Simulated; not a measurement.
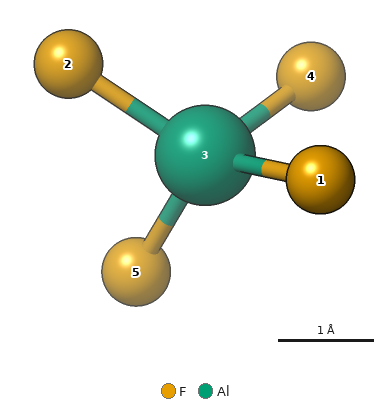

Figure 1. The starting structure (ball-and-stick view, seen at a tilt; atoms are numbered from 1 in the order of the input). Sticks mark near contacts. Bond lengths as drawn: Al–F 1.68 to 1.76 Å.

**Geometry relaxation, with input and output: AlF4 (charge −1)**

The run: geometry relaxation of AlF4, charge −1. Method and program: RKS PBE-D4/def2-SVPD.

Figures and captions count atoms from 1; the log counts them from 0 in places.

### What the program printed
```
Functional definition: PBE
  name "PBE"
  cite "Perdew, Burke & Ernzerhof, Phys. Rev. Lett. 77, 3865 (1996) doi:10.1103/PhysRevLett.77.3865"
  parent pbe
  parameter kappa = 0.804
  parameter beta = 0.06672455060314922
  exchange = pbe_x(kappa = kappa, mu = beta*pi^2/3)
  correlation = pbe_c(beta = beta)
969 factors; their error is unknown
mean field evaluation 1: about -17450.0919 eV, gradient 2.4e1 eV
mean field evaluation 2: about -17447.3202 eV, gradient 4.9e1 eV
mean field evaluation 4: about -17451.0568 eV, gradient 9.3e-1 eV
mean field evaluation 8: about -17451.0078 eV, gradient 3.7e-2 eV
mean field -17451.00779110 eV, -641.3127076050 hartree, gradient 7.8e-6 eV, S^2 0.000000; 0 other end points of the search recorded, 0 dependent functions left out
the calculation of the forces begins
reference -17451.00783313 eV, -641.3127091497 hartree; 25, 25 occupied and 91, 91 virtual orbitals, 969 factors
relax step   1: F+E_penalty+E_count = -17451.08946752 eV  Δ(F+E_penalty+E_count) = +0.000e0 eV  max|allowed force component| = 1.558e0 eV/Å  Δτ_max = 0.0000 Å  (25 SCF iters, accepted)
these checks for a lower state are left out or cut short: starts, cluster_reference, orbital_swaps, neighbouring_geometries, increment
969 factors; their error is unknown
mean field evaluation 16: about -17451.3496 eV, gradient 2.7e1 eV
mean field -17451.59917106 eV, -641.3344404177 hartree, gradient 1.8e-5 eV, S^2 0.000000; 0 other end points of the search recorded, 0 dependent functions left out
the calculation of the forces begins
reference -17451.59921425 eV, -641.3344420048 hartree; 25, 25 occupied and 91, 91 virtual orbitals, 969 factors
relax step   2: F+E_penalty+E_count = -17451.68030436 eV  Δ(F+E_penalty+E_count) = -5.908e-1 eV  max|allowed force component| = 8.116e-1 eV/Å  Δτ_max = 0.1782 Å  (31 SCF iters, accepted)
these checks for a lower state are left out or cut short: starts, cluster_reference, orbital_swaps, neighbouring_geometries, increment
969 factors; their error is unknown
mean field -17451.80428167 eV, -641.3419780937 hartree, gradient 5.5e-5 eV, S^2 0.000000; 0 other end points of the search recorded, 0 dependent functions left out
the calculation of the forces begins
reference -17451.80432478 eV, -641.3419796777 hartree; 25, 25 occupied and 91, 91 virtual orbitals, 969 factors
relax step   3: F+E_penalty+E_count = -17451.88613536 eV  Δ(F+E_penalty+E_count) = -2.058e-1 eV  max|allowed force component| = 1.986e-1 eV/Å  Δτ_max = 0.1989 Å  (28 SCF iters, accepted)
these checks for a lower state are left out or cut short: starts, cluster_reference, orbital_swaps, neighbouring_geometries, increment
969 factors; their error is unknown
mean field evaluation 32: about -17451.8084 eV, gradient 4.1e-2 eV
mean field -17451.80835407 eV, -641.3421277515 hartree, gradient 5.6e-5 eV, S^2 0.000000; 0 other end points of the search recorded, 0 dependent functions left out
the calculation of the forces begins
reference -17451.80839733 eV, -641.3421293412 hartree; 25, 25 occupied and 91, 91 virtual orbitals, 969 factors
relax step   4: F+E_penalty+E_count = -17451.88992505 eV  Δ(F+E_penalty+E_count) = -3.790e-3 eV  max|allowed force component| = 2.010e-3 eV/Å  Δτ_max = 0.0144 Å  (24 SCF iters, accepted)
```

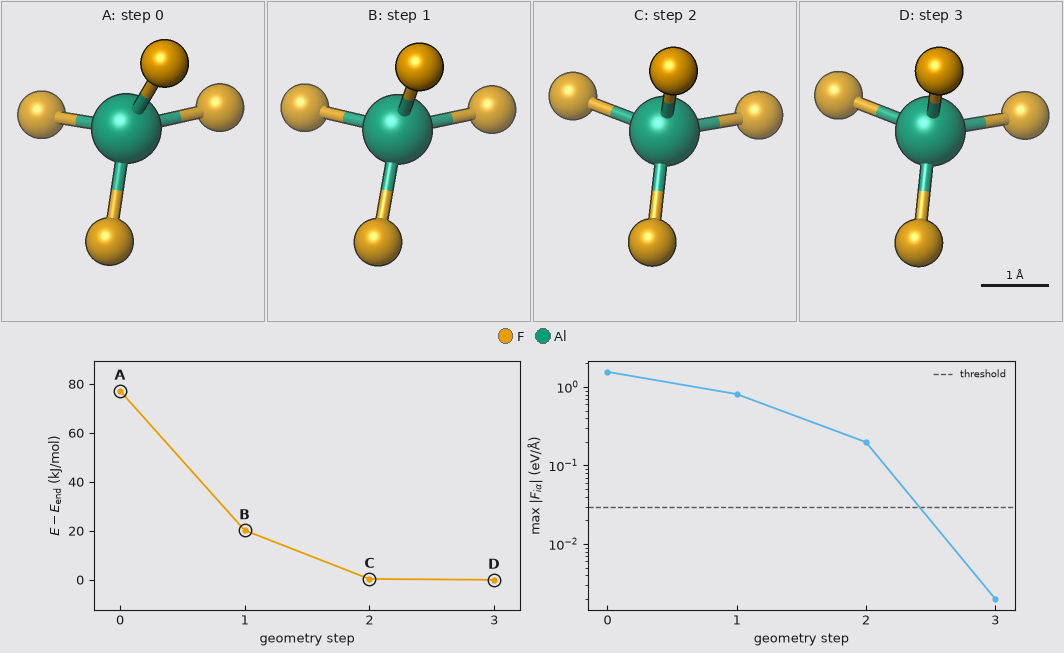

Figure 2. Frames of the relaxation (ball-and-stick view, seen at a tilt) above the curves, on which the letters mark them (the first geometry is step 0 here and step 1 in the log).

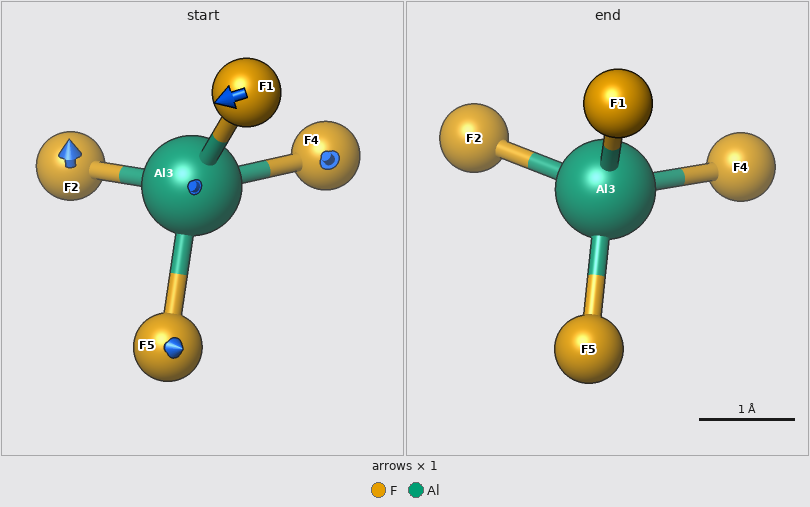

Figure 3. Before (left) and after (right) the relaxation, at one scale (ball-and-stick view, seen at a tilt). The blue arrows give the displacements, at true length. F1 moves most after the best rigid fit: 0.37 Å. Largest moves by element: F 0.37 Å, Al 0.16 Å. Distances before and after: Al3–F4 1.678 → 1.730 Å, F1–Al3 1.756 → 1.730 Å, Al3–F5 1.719 → 1.730 Å. Among the angles that change: F1–Al3–F2 133.0° → 109.5°, F1–Al3–F4 90.5° → 109.4°, F1–Al3–F5 125.7° → 109.5°. Over 3 geometry steps the energy falls by 77.2 kJ/mol. The largest force component goes from 1.6 to 0.002 eV/Å. (Atoms are counted from 1 in the order of the input.)

```
969 factors; their error is unknown
mean field -17451.80835407 eV, -641.3421277515 hartree, gradient 5.6e-5 eV, S^2 0.000000; 1 other end points of the search recorded, 0 dependent functions left out
the calculation of the forces begins
reference -17451.80839733 eV, -641.3421293412 hartree; 25, 25 occupied and 91, 91 virtual orbitals, 969 factors
Total energy: -17451.88996831 eV, -641.3451270196 hartree
Atom 0 at     0.323149    -0.228107    -1.684043 Å, force     0.000977    -0.001046    -0.000346 eV/Å
Atom 1 at     1.211586     1.026487     0.685936 Å, force     0.000414     0.001858    -0.000119 eV/Å
Atom 2 at     0.000030    -0.000035    -0.000044 Å, force    -0.002010     0.000201     0.000709 eV/Å
Atom 3 at    -1.554952     0.732827     0.193673 Å, force     0.001200    -0.000049     0.000847 eV/Å
Atom 4 at     0.020187    -1.531272     0.804478 Å, force    -0.000580    -0.000964    -0.001092 eV/Å
Dipole moment:     0.000098    -0.000034    -0.000095 e Å
```

### Trajectory as extended XYZ (Å, eV, eV/Å), 4 frames, from step=1 to step=4
```
5
Properties=species:S:1:pos:R:3:forces:R:3 step=1 energy=-17451.08947
F    -0.0066   -0.1480   -1.8440    1.2988  -0.4880   0.2711
F     1.1264    0.8858    0.9632    0.7597   0.6070  -0.7733
Al    0.1214   -0.0457   -0.0953   -0.4655   0.2132   0.5002
F    -1.3858    0.6876   -0.0121   -1.5580   0.7749   0.5376
F     0.1446   -1.3798    0.9882   -0.0349  -1.1072  -0.5356
5
Properties=species:S:1:pos:R:3:forces:R:3 step=2 energy=-17451.68030
F     0.1551   -0.2054   -1.7957    0.4261  -0.0420   0.8116
F     1.1938    0.9291    0.8612   -0.0421   0.1709  -0.6712
Al    0.0235   -0.0048   -0.0435    0.4580  -0.1716   0.0918
F    -1.5039    0.7355    0.0709   -0.6262   0.2901   0.2187
F     0.1316   -1.4546    0.9070   -0.2159  -0.2475  -0.4510
5
Properties=species:S:1:pos:R:3:forces:R:3 step=3 energy=-17451.88614
F     0.3157   -0.2232   -1.6798    0.0422  -0.0349  -0.1620
F     1.2059    1.0134    0.6877    0.1568   0.1532   0.0743
Al   -0.0008   -0.0009   -0.0011   -0.0120   0.0069  -0.0221
F    -1.5485    0.7306    0.1862   -0.1685   0.0734   0.0323
F     0.0277   -1.5200    0.8070   -0.0185  -0.1986   0.0775
5
Properties=species:S:1:pos:R:3:forces:R:3 step=4 energy=-17451.88992
F     0.3231   -0.2281   -1.6840    0.0010  -0.0010  -0.0003
F     1.2116    1.0265    0.6859    0.0004   0.0019  -0.0001
Al    0.0000    0.0000    0.0000   -0.0020   0.0002   0.0007
F    -1.5550    0.7328    0.1937    0.0012   0.0000   0.0008
F     0.0202   -1.5313    0.8045   -0.0006  -0.0010  -0.0011
```

This output came from the following input.

### Input
```yaml
crystal:
  periodic: [false, false, false]
  atoms:
    - {symbol: F, position_ang: [-0.006600, -0.148000, -1.844000]}
    - {symbol: F, position_ang: [1.126400, 0.885800, 0.963200]}
    - {symbol: Al, position_ang: [0.121400, -0.045700, -0.095300]}
    - {symbol: F, position_ang: [-1.385800, 0.687600, -0.012100]}
    - {symbol: F, position_ang: [0.144600, -1.379800, 0.988200]}
basis:
  gaussian: {orbitals: def2-SVPD}
total_charge: -1
hamiltonian: {xc: pbe, dispersion: d4}
relax: {f_tol: 0.03, max_steps: 250}
```

Launch command:
```bash
dft run in.yaml --threads 4 --pin off --events-out ev --progress --plain --max-ram 9574MiB
```

### Summary

- outcome: converged
- total energy: −17451.8900 eV
- mean-field energy: −17451.8084 eV
- dispersion energy: −0.0816 eV
- SCF solution under orbital rotations: stable
- largest force (length of the vector) at the end: 0.002 eV/Å
- hardware: 4 threads of Intel Xeon @ 2.50GHz, 31 GiB of memory available, shared host
- wall time: 4.5 s (CPU time 16 s)
- peak memory: 0.17 GiB
